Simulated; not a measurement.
# AlN: what the fields show

Input file:

```
crystal:
  lattice:
    - [3.11377915399, 0.0, 0.0]
    - [-1.55688957699, 2.69661184913, 0.0]
    - [0.0, 0.0, 4.98365249817]
  atoms:
    - { symbol: Al, position: [0.333333333333, 0.666666666667, -0.000989846067] }
    - { symbol: Al, position: [0.666666666667, 0.333333333333, 0.499010153933] }
    - { symbol: "N", position: [0.333333333333, 0.666666666667, 0.380989846067] }
    - { symbol: "N", position: [0.666666666667, 0.333333333333, 0.880989846067] }
kpoints:
  mp_grid: { grid: [8, 8, 4] }
scf:
  occupations: { method: fixed }
hamiltonian:
  xc: pbesol
  pseudopotentials: { kind: paw }
relax:
  f_tol: 0.002
  max_steps: 80
  cell: { p_target: 20 }
output:
  forces: true
  stress: true
  write_density: true
  write_potential: true
  elf: true
  volumetric_format: npy
```

Launched as:

```sh
dft run input.yaml --threads 2 --pin off --max-ram 5120MiB --backend cpu --events-out ev --progress --plain --runs-dir out
```

Below, planes, directions and counts refer to the conventional cell (a = 3.03 Å, b = 3.03 Å, c = 4.82 Å, α = 90.00°, β = 90.00°, γ = 120.00°).

The fields are those of the relaxed geometry.

Space group P6₃mc; computed pressure about 20 GPa in this cell.

All numbers below come from an electronic-structure code, DFT, PBEsol, PAW with the program's default frozen-core files, scalar-relativistic; relaxation of cell and atoms.

Core electrons are frozen (PAW), and the valence fields are smoothed inside the atomic spheres.

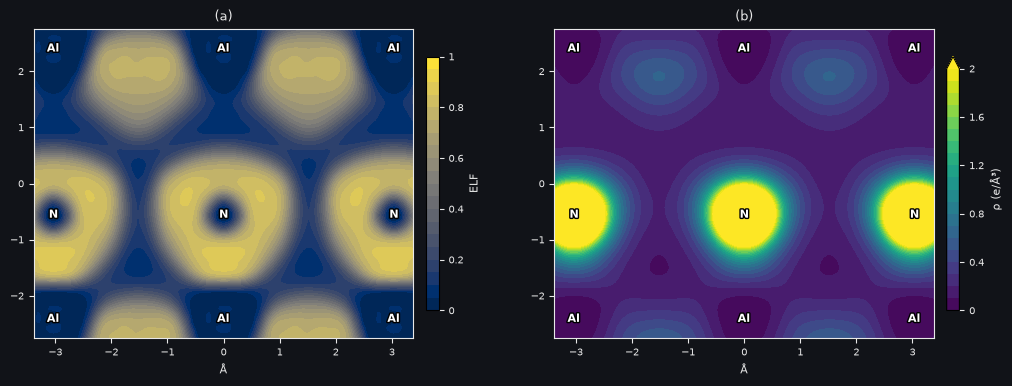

Figure 1. (a) ELF; (b) valence electron density on the (010) plane of the conventional cell.

Question: Read the bonding off the picture.

Answer: The plane passes through Al and N nuclei. Atoms just off the plane (Al, 0.9 Å away and N, 0.9 Å away) can leave unmarked features too. Al–N (1.85 Å): ρ at the midpoint is about 0.72 e/Å³; the ELF peaks at about 0.85 between the atoms; a polar covalent bond. Between the atoms the lowest density in this plane is 0.09 e/Å³.

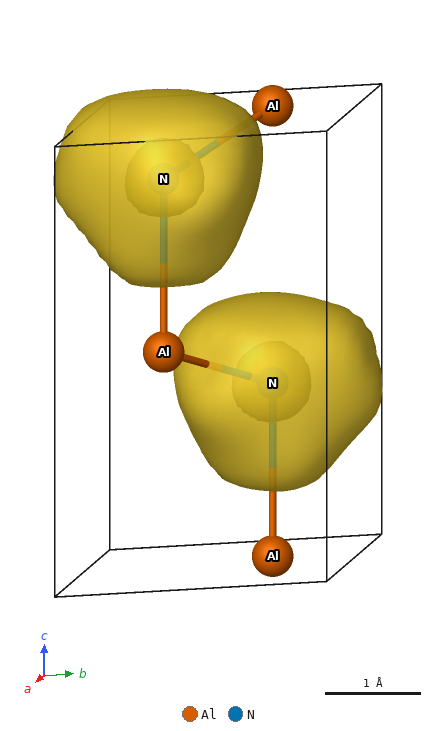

Figure 2. Isosurface of the ELF at 0.65 (yellow), seen slightly off an axis. Core shells and regions of very low density are left out. Sticks mark near contacts.

Question: Identify the bonds, lone pairs and shells in this picture.

Answer: The ELF exceeds this value in two regions on N in which the atom's valence shell and bonds are merged, counted in one cell of 4 atoms. Regions shared between cells count once.


Al–N (1.84 Å): the ELF peaks at about 0.90 in the valence shell of N, 0.8 Å from its nucleus, and is about 0.85 at the midpoint.

Question: Metal or insulator at this level of theory?

Answer: It is gapped, with a Kohn–Sham gap of 4.8 eV on the k-point mesh (the band edges may lie off the mesh, which would make the gap smaller).

Time and hardware: the PBEsol relaxation behind this (4 atoms in its input) needed 5.4 s (wall time) on 2 threads of Arm Neoverse V2, with a peak memory of 0.31 GiB. The host was shared with other jobs. The program was a development build.
